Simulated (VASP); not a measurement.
# The band structure of BN, by element

BN, hexagonal, space group P6₃/mmc (No. 194), with a = 2.491 Å and c = 6.466 Å. An LDA calculation by VASP (10 × 10 × 4 k-points). The size of the dots shows how much of each state lies on each element, as shares of the weight projected on atoms.

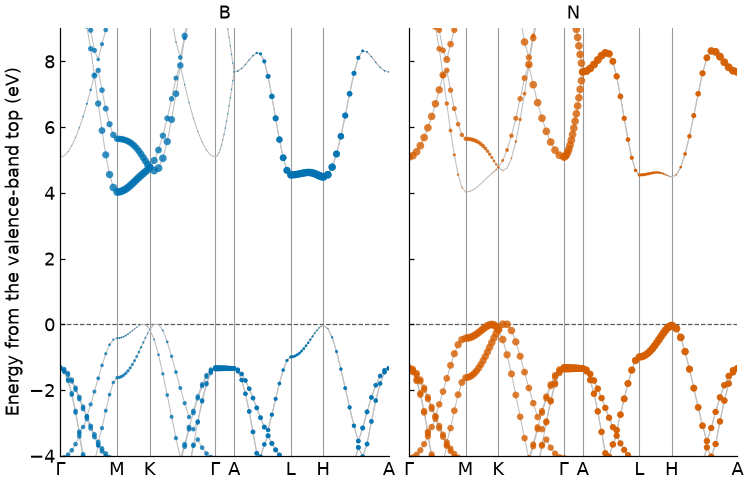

At the valence-band top, between K and Γ (about 7 % of the way from K), nearly all of the weight lies on N. At the conduction-band bottom, at M, nearly all of the weight lies on B. Along this path the valence-band top lies between K and Γ (about 7 % of the way from K) and the conduction-band bottom at M. The gap between them is 4.02 eV and indirect; the smallest vertical gap is 4.45 eV, at M. Another maximum, between K and M (about 20 % of the way from K), lies only 6 meV lower. Gaps from LDA tend to fall short of measured ones, often by a third or more.

Cost of the run (VASP, SCF and bands, LDA, BN, 4 atoms, k-mesh 10×10×4, cutoff 520 eV): 28 s of wall time on 4 MPI ranks of Intel Xeon Platinum 8259CL at 2.50GHz (Skylake/Cascade Lake), shared host.
